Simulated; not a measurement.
**Predicting a coupling of hypothetical TlCrO2 from a short series in isotropic strain**

One exchange coupling of hypothetical TlCrO2 was computed for several values of isotropic strain. Fit a simple law to all rows but one, and predict the row left out.

Method: PBEsol with U = 2.1 eV on Cr d; plane-wave spin-polarised DFT, collinear, default PAW files, exchange couplings from one run's states.

## 1. Starting point

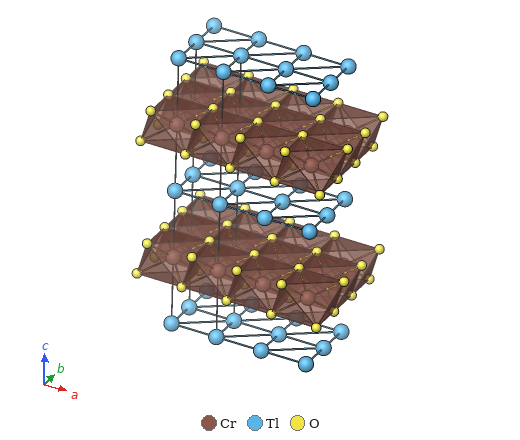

Start, viewed slightly off an axis; chromium brown, thallium blue, oxygen yellow. 3×2×1 cells are drawn. Some periodic images of atoms are drawn too.

## 2. The reference run

Contents of input.yaml:

```yaml
crystal:
  lattice:
    - [3.04091968, -2.4e-07, 0.0]
    - [-1.52045963, 2.63351382, 0.0]
    - [0.0, 0.0, 12.99686034]
  atoms:
    - { symbol: Cr, position: [0.0, 0.0, 0.25], spin: 2.4 }
    - { symbol: Cr, position: [0.0, 0.0, 0.75], spin: -2.4 }
    - { symbol: Tl, position: [0.0, 0.0, 0.0] }
    - { symbol: Tl, position: [0.0, 0.0, 0.5] }
    - { symbol: O, position: [0.66666667, 0.33333333, 0.32493376] }
    - { symbol: O, position: [0.66666667, 0.33333333, 0.82493376] }
    - { symbol: O, position: [0.33333333, 0.66666667, 0.17506624] }
    - { symbol: O, position: [0.33333333, 0.66666667, 0.67506624] }
magnetization:
  spin_polarized: true
kpoints:
  mp_grid: { grid: [8, 8, 2] }
  band_path:
    path:
      - [0.0, 0.0, 0.0]
      - [0.4999999996, 9.0e-10, 0.0]
      - [0.3333333331, 0.3333333345, 0.0]
      - [0.0, 0.0, 0.0]
      - [0.0, 0.0, 0.5]
      - [0.4999999996, 9.0e-10, 0.5]
      - [0.3333333331, 0.3333333345, 0.5]
    npoints: 11
hamiltonian:
  xc: pbesol
  hubbard:
    sites: [{ species: Cr, l: d, u_eff: 2.1, starting_ns: occupation_matrices }]
scf:
  occupations: { method: fermi_dirac, width: 0.1 }
  lower_state_search: "off"
output:
  write_bands: true
  eigenstates:
    nscf_kmesh: { grid: [8, 8, 2] }
    top_band: c78
    exchange_couplings: { magnetic: [{ species: Cr }] }
checkpoint:
  read: ground.run
```

Launch:

```console
$ dft run input.yaml --threads 2 --pin off --max-ram 5120MiB --backend cpu --events-out ev --progress --plain --runs-dir out
```

Numbers of over 12 decimals in the logs are rounded to 6 here.

What it wrote:

```text
[...]
k-point 1 ↑: bands = [... 35 lower, 10.0953, 10.1125, 10.1125, 11.7434, 14.4374, 14.5063, 14.8071, 14.8071, ... 7 higher]
  k-point 2 ↑: bands = [... 35 lower, 10.3983, 10.7642, 10.7933, 11.7534, 14.2602, 14.4896, 14.8672, 15.0344, ... 7 higher]
  k-point 19 ↓: bands = [... 35 lower, 10.2311, 10.5476, 11.1286, 11.2489, 12.2893, 12.5426, 14.2583, 14.6317, ... 7 higher]
Occupation matrices written to <dir>
[key lines of the parts left out:]
SCF converged after 12 iterations
Magnetization: -0.0000 μB (39.0000 up, 39.0000 down)
Free energy (F): -31531.239488 eV
Fermi energy:    11.801776 eV
```

Wall time 2.5 min (2 threads of Arm Neoverse V2, shared host); peak memory 1.3 GiB.

The state is antiferromagnetic, the couplings are taken by the formula for constrained moments, and E = −Σ J_ij e_i·e_j over ordered pairs of unit vectors. The series follows the Cr–Cr pairs at 3.04 Å that are the strongest in this run. The other runs scale the cell and the atoms with it by 1 + ε, without relaxing, and converge the same order anew.

## 3. The series

| strain ε (%) | J (meV) | mean-field temperature (K) | largest moment (μB) | cheapest rotation on the mesh | gap |
| --- | --- | --- | --- | --- | --- |
| -4 | 2.079 | 88.4 | 2.27 | not negative | none |
| -2 | 3.063 | 137 | 2.34 | not negative | none |
| -1 | ? | ? | ? | ? | ? |
| 0 | 3.871 | 177 | 2.41 | not negative | none |
| +1 | 4.102 | 189 | 2.44 | not negative | none |
| +2 | 4.274 | 197 | 2.47 | not negative | none |
| +4 | 4.408 | 205 | 2.54 | not negative | none |

The cheapest rotation is the lowest energy of a small turn of the moments; a negative one marks a state that is not the lowest by its couplings. Wanted: J at strain ε = -1 %.

## 4. The fit

J is a net of several terms, and no law is assured; as a first guess try a power of the distance, |J| ∝ d^(−n), a straight line of ln|J| against ln(1 + ε): ln|J| = a + b ln(1 + ε), with n = −b.

| x = ln(1 + ε) | y = ln\|J\| | x − x̄ | y − ȳ | fit |
| --- | --- | --- | --- | --- |
| -0.04082 | 0.7319 | -0.0421 | -0.527 | 0.8624 |
| -0.02020 | 1.119 | -0.0215 | -0.139 | 1.056 |
| 0 | 1.354 | -0.00132 | 0.0948 | 1.246 |
| 0.009950 | 1.411 | 0.00863 | 0.153 | 1.340 |
| 0.01980 | 1.453 | 0.0185 | 0.194 | 1.432 |
| 0.03922 | 1.483 | 0.0379 | 0.225 | 1.615 |

With x̄ = 0.001325 and ȳ = 1.259, least squares gives b = Σ(x − x̄)(y − ȳ)/Σ(x − x̄)² = 9.403 and a = ȳ − b x̄ = 1.246. At x = -0.01005 the line gives y = 1.152, so J = 3.16 meV.

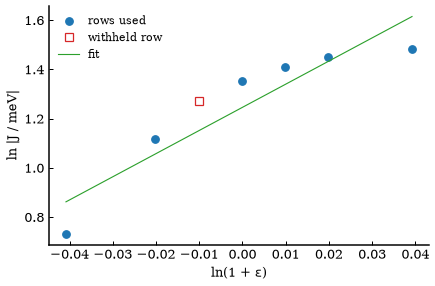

The straight-line fit, with the withheld run beside it.

## 5. What came out

| Quantity | Value |
| --- | --- |
| J predicted by the fit | 3.16 meV |
| J of the withheld run | 3.57 meV |
| mean-field temperature of the withheld run | 162 K |
| largest moment of the withheld run | 2.37 μB |
| its cheapest rotation and gap | not negative, none |

What this shows: The fit predicts 3.16 meV, and the withheld run gave 3.57 meV: a miss of 11 %. The line holds the rows used within 15 % of J, so the simple law is only rough over this range. No exponent is read from so poor a fit.

To bear in mind: Computed site moments are counted inside spheres whose size follows the cell. Atoms were strained with the cell and not relaxed. Temperatures are mean-field values for classical spins, which lie above the model's own transition. Against total energies, these couplings put the other orders at 0.86 meV («ferro +», self-consistent 1.8), 29 meV («antiferro q=(0,1/2,0) +−», self-consistent 26) and 31 meV («antiferro q=(0,1/2,1/2) +−», self-consistent 28) a magnetic atom above «antiferro q=(0,0,1/2) +−» (free energies at a smearing of 0.1 eV; pairs out to 11.0 Å, the last 1 Å of which moves the sums by up to 0.89 meV; q in fractions of the reciprocal vectors of the smallest cell). The program's own search for lower states was off in the run that this rests on. This state has no gap, for one spin at least. Whether the real crystal is a metal was not checked: correlation or a distortion that this level or cell lacks can open a gap in such compounds, and a U can create order in a metal. The compound is invented; its stability against other structures was not tested.

[Logs and program files are shortened in this print: banners, set-up blocks, solver, clock and traceback lines can be left out without a mark of their own.]

[Logs are printed without paths, hosts, clocks, repeated set-up lines and the standing remarks that a program may print on its own settings, such as how far it seeks lower states.]

[Hosts, paths, dates, database ids (printed as entryN), source tags and the programs' standing remarks are cut or masked in the printed files.]

[Where a cell is said to come from a database of computed structures, the database is the Materials Project.]
